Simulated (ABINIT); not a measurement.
# A GW chain in ABINIT: WO3 (Pm-3m), part 3 of 3

Aim: the G0W0 gap of WO3 (Pm-3m) on LDA, step by step.

ABINIT 10.8.3; LDA and many-body steps on it, plane waves. Known limits of the many-body steps: not at the basis limit; no spin-orbit coupling; coarse k mesh.

So far. Step 4 (Empty states on the mesh, 4×4×4 mesh, 1025 bands): On this mesh the gap is 0.538 eV. Step 5 (Screening, 4×4×4 mesh, 706 bands, screening to 390.5 eV): Local fields lower ε∞ by 4 %. On a Γ-centred mesh this coarse the value itself is usually too large, while a short band sum pulls it down.

## 6. Self-energy, 4×4×4 mesh, 706 bands, screening to 390.5 eV

The self-energy is evaluated for the states that the input lists, and the levels follow from it, in one-shot runs by the linearised quasiparticle equation.

This step: G0W0 on LDA, plane waves, norm-conserving pseudopotentials.

run.abi reads:

```
acell 3*1.0 Angstrom
rprim 
  3.806204750000 0.000000000000 0.000000000000
  0.000000000000 3.806204750000 0.000000000000
  0.000000000000 0.000000000000 3.806204750000
ntypat 2
znucl 74 8
natom 4
typat 1 2 2 2
xred 
  0.000000000000 0.000000000000 0.000000000000
  0.000000000000 0.000000000000 0.500000000000
  0.000000000000 0.500000000000 0.000000000000
  0.500000000000 0.000000000000 0.000000000000
pp_dirpath "pseudos"
pseudos "W.upf, O.upf"
ecut 36
ngkpt 4 4 4
nshiftk 1
shiftk 0 0 0
kptopt 1
chksymbreak 0
istwfk *1
occopt 1
irdwfk 1
optdriver 4
nband 706
gwcalctyp 0
ecutsigx 36
symsigma 1
nkptgw 4
kptgw 
  0.5000000000 0.5000000000 0.5000000000
  0.0000000000 0.0000000000 0.0000000000
  0.5000000000 0.0000000000 0.0000000000
  0.5000000000 0.5000000000 0.0000000000
bdgw 
  14 19
  14 19
  15 19
  14 18
ecuteps 14.35
irdscr 1
ppmodel 1
indata_prefix "in"
outdata_prefix "out"
tmpdata_prefix "tmp"
```

The run is started by

```console
$ OMP_NUM_THREADS=1 mpirun -n 4 abinit run.abi > log
```

Numbers of over 12 decimals in the logs are rounded to 6 here.

Output:

```text
.Version 10.8.3 of ABINIT. v10.8.2 released Aug 2026.

 Symmetries : space group Pm -3 m (#221); Bravais cP (primitive cubic)
[... echo of the input left out ...]
== DATASET  1 ==================================================================
-   mpi_nproc: 4, omp_nthreads: 1 (-1 if OMP is not activated)

--- !DatasetInfo
iteration_state: {dtset: 1, }
dimensions: {natom: 4, nkpt: 10, mband: 706, nsppol: 1, nspinor: 1, nspden: 1, mpw: 3887, }
cutoff_energies: {ecut:  36.0, pawecutdg:  -1.0, }
electrons: {nelect:   3.20000000E+01, charge:   0.00000000E+00, occopt:   1.00000000E+00, tsmear:   1.00000000E-02, }

 SIGMA: Calculation of the GW corrections

 Based on a program developped by R.W. Godby, V. Olevano, G. Onida, and L. Reining.
 Incorporated in ABINIT by V. Olevano, G.-M. Rignanese, and M. Torrent.
.Using double precision arithmetic ; gwpc =  8

[... cell and pseudopotentials left out ...]
--------------------------------------------------------------------------------

 ==== K-mesh for the wavefunctions ====
 Number of points in the irreducible wedge :    10
[... list of points left out ...]
 Together with 48 symmetry operations and time-reversal symmetry
 yields    64 points in the full Brillouin Zone.

 ==== Q-mesh for screening function ====
 Number of points in the irreducible wedge :    10
[... list of points left out ...]
 Together with 48 symmetry operations and time-reversal symmetry
 yields    64 points in the full Brillouin Zone.

 vcoul_init : cutoff-mode = AUXILIARY_FUNCTION
 q-points for optical limit:   1
     1)      0.000010    0.000020    0.000030
 setmesh: FFT mesh size selected  =    40x   40x   40
          total number of points  =        64000

 Number of electrons calculated from density =   32.0000; Expected =   32.0000
 average of density, n =  0.085996
 r_s =    1.4054
 omega_plasma =   28.2875 [eV]

 === KS Band Gaps ===
  >>>> For spin  1
   Minimum direct gap =   1.6020 [eV], located at k-point      :   0.0000  0.0000  0.0000
   Fundamental gap    =   0.5376 [eV], Top of valence bands at :   0.5000  0.5000  0.5000
                                       Bottom of conduction at :   0.0000  0.0000  0.0000
 SIGMA fundamental parameters:
 PLASMON POLE MODEL  1
 number of plane-waves for SigmaX                 3887
 number of plane-waves for SigmaC and W            949
 number of plane-waves for wavefunctions          3887
 number of bands                                   706
 number of independent spin polarizations            1
 number of spinorial components                      1
 number of k-points in IBZ                          10
 number of q-points in IBZ                          10
 number of symmetry operations                      48
 number of k-points in BZ                           64
 number of q-points in BZ                           64
 number of frequencies for dSigma/dE                 9
 frequency step for dSigma/dE [eV]                0.25
 number of omega for Sigma on real axis              0
 max omega for Sigma on real axis  [eV]           0.00
 zcut for avoiding poles [eV]                     0.10

 EPSILON^-1 parameters (SCR file):
 dimension of the eps^-1 matrix on file            949
 dimension of the eps^-1 matrix used               949
 number of plane-waves for wavefunctions          3887
 number of bands                                   706
 number of q-points in IBZ                          10
 number of frequencies                               2
 number of real frequencies                          1
 number of imag frequencies                          1

 matrix elements of self-energy operator (all in [eV])

 Perturbative Calculation

--- !SelfEnergy_ee
iteration_state: {dtset: 1, }
kpoint     : [   0.500,    0.500,    0.500, ]
spin       : 1
KS_gap     :    5.462
QP_gap     :    6.473
Delta_QP_KS:    1.011
data: !SigmaeeData |
     Band     E0 <VxcDFT>   SigX SigC(E0)      Z dSigC/dE  Sig(E)    E-E0       E
       14   3.469 -20.303 -25.341   4.525   0.737  -0.357 -20.681  -0.378   3.091
       15   3.469 -20.303 -25.341   4.525   0.737  -0.357 -20.681  -0.378   3.091
       16   3.469 -20.303 -25.341   4.525   0.737  -0.357 -20.681  -0.378   3.091
       17   8.931 -19.316 -12.406  -6.065   0.750  -0.333 -18.682   0.633   9.564
       18   8.931 -19.316 -12.406  -6.065   0.750  -0.333 -18.682   0.633   9.564
       19   8.931 -19.316 -12.406  -6.065   0.750  -0.333 -18.682   0.633   9.564

--- !SelfEnergy_ee
iteration_state: {dtset: 1, }
kpoint     : [   0.000,    0.000,    0.000, ]
spin       : 1
KS_gap     :    1.602
QP_gap     :    2.579
Delta_QP_KS:    0.977
data: !SigmaeeData |
     Band     E0 <VxcDFT>   SigX SigC(E0)      Z dSigC/dE  Sig(E)    E-E0       E
       14   2.405 -20.293 -25.248   4.326   0.748  -0.336 -20.764  -0.470   1.934
       15   2.405 -20.293 -25.248   4.326   0.748  -0.336 -20.764  -0.470   1.934
       16   2.405 -20.293 -25.248   4.326   0.748  -0.336 -20.764  -0.470   1.934
       17   4.007 -16.564 -11.423  -4.507   0.799  -0.251 -16.057   0.506   4.513
[...]
--- !SelfEnergy_ee
iteration_state: {dtset: 1, }
kpoint     : [   0.500,    0.000,    0.000, ]
spin       : 1
KS_gap     :    1.677
QP_gap     :    2.638
Delta_QP_KS:    0.961
data: !SigmaeeData |
     Band     E0 <VxcDFT>   SigX SigC(E0)      Z dSigC/dE  Sig(E)    E-E0       E
[...]
--- !SelfEnergy_ee
iteration_state: {dtset: 1, }
kpoint     : [   0.500,    0.500,    0.000, ]
spin       : 1
KS_gap     :    4.095
QP_gap     :    5.072
Delta_QP_KS:    0.977
data: !SigmaeeData |
     Band     E0 <VxcDFT>   SigX SigC(E0)      Z dSigC/dE  Sig(E)    E-E0       E
       14   1.538 -18.124 -23.545   4.761   0.732  -0.367 -18.607  -0.483   1.056
       15   1.538 -18.124 -23.545   4.761   0.732  -0.367 -18.607  -0.483   1.056
       16   3.457 -20.279 -25.320   4.526   0.737  -0.357 -20.658  -0.379   3.078
       17   7.552 -19.398 -13.708  -4.907   0.763  -0.311 -18.801   0.597   8.149
       18   7.552 -19.398 -13.708  -4.907   0.763  -0.311 -18.801   0.597   8.149

== END DATASET(S) ==============================================================
================================================================================

 -outvars: echo values of variables after computation  --------
           etotal      0.0000000000E+00
            nband         706
             nkpt          10
          spgroup         221
 [... the other variables as echoed above ...]

 Calculation completed.
```

Run time: 36 min. Hardware: 4 MPI ranks of Arm Neoverse V1, shared host; peak memory 6.6 GiB.

Numbers from this step:

```yaml
g0w0_gap_on_the_mesh: 1.422 eV
starting_gap_on_the_mesh: 0.5376 eV
k_of_the_valence_top: 0.5, 0.5, 0.5
k_of_the_conduction_bottom: 0, 0, 0
z_at_the_valence_top: 0.737
z_at_the_conduction_bottom: 0.799
least_direct_g0w0_gap_on_the_computed_points: 2.579 eV
```

The gap on the mesh goes from 0.54 eV to 1.42 eV, a correction of +0.88 eV.

Limits: finite bands, cutoff and mesh; no spin-orbit coupling; coarse k mesh. v1 is the top filled band, c1 the lowest empty one. Levels before and after the correction, in eV, zero at the valence-band top of each column:

|  | conduction bottom | valence top |
| --- | --- | --- |
| Kohn-Sham | 0.54 | 0.00 |
| G0W0 | 1.42 | 0.00 |

|  | level | energy (eV) |
| --- | --- | --- |
| Kohn-Sham | (0.5 0.5 0.5) v3-v1 | 0.000 |
| Kohn-Sham | (0.5 0.5 0.5) c1-c3 | 5.462 |
| Kohn-Sham | Γ v3-v1 | -1.064 |
| Kohn-Sham | Γ c1-c3 | 0.538 |
| G0W0 | (0.5 0.5 0.5) v3-v1 | 0.000 |
| G0W0 | (0.5 0.5 0.5) c1-c3 | 6.473 |
| G0W0 | Γ v3-v1 | -1.157 |
| G0W0 | Γ c1-c3 | 1.422 |

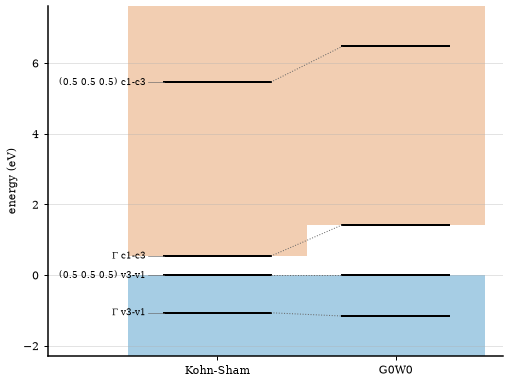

Levels before and after the correction. Shaded: valence and conduction bands.

## 7. Where the time went

Times are wall times on 4 MPI ranks of Arm Neoverse V1, shared host, good to a factor of about two.

| step | time | share | memory (GiB) |
| --- | --- | --- | --- |
| ground state | 23 s | 0 % | 0.3 |
| bands along the symmetry lines | 25 s | 1 % | 0.32 |
| empty states on the mesh | 2.8 min | 4 % | 3.6 |
| screening | 39 min | 49 % | 5.1 |
| self-energy | 36 min | 46 % | 6.6 |

## 8. Summary of results

* LDA gap: 0.54 eV, indirect
* G0W0 gap on the mesh: 1.42 eV
* GW settings: 4×4×4 mesh, 706 bands, screening to 390.5 eV, Godby-Needs plasmon pole
* known limits: not at the basis limit; no spin-orbit coupling; coarse k mesh

G0W0 moves the gap on the mesh from 0.54 eV to 1.42 eV (+0.88 eV), with Z of 0.74 and 0.80 at the edges. Local fields lower the RPA ε∞ on this mesh from 17.27 to 16.52; a Γ-centred mesh this coarse tends to raise both, most where the direct gap is narrow, while a short band sum lowers them. Bands and cutoff are finite, so the gap is not at the basis limit. The miss can reach some tenths of an eV and take either sign; the mesh is an error of its own. The 4×4×4 mesh is coarse for this cell, which bears on the long-range parts of exchange and screening. The many-body steps are scalar-relativistic: spin-orbit coupling is not in them.

[Paths, hosts, dates, memory and timing lines, banners, echoed tables and standing remarks are left out of the program output.]

[Logs are printed without paths, hosts, clocks, repeated set-up lines and the standing remarks that a program may print on its own settings, such as how far it seeks lower states.]

[Runs of the session that timed out or met a known fault of the program may be left out.]

[Hosts, paths, dates, database ids (printed as entryN), source tags and the programs' standing remarks are cut or masked in the printed files.]

[G0W0 gaps are taken among the corrected bands and points alone; a level outside them can change the order at an edge.]

[Where the unnamed code stands beside ABINIT at settings called matched, ABINIT's density can come from a denser mesh and the files from another edition; pairs whose starting gaps differed by over 0.03 eV were left out, so agreement reads better than it is.]
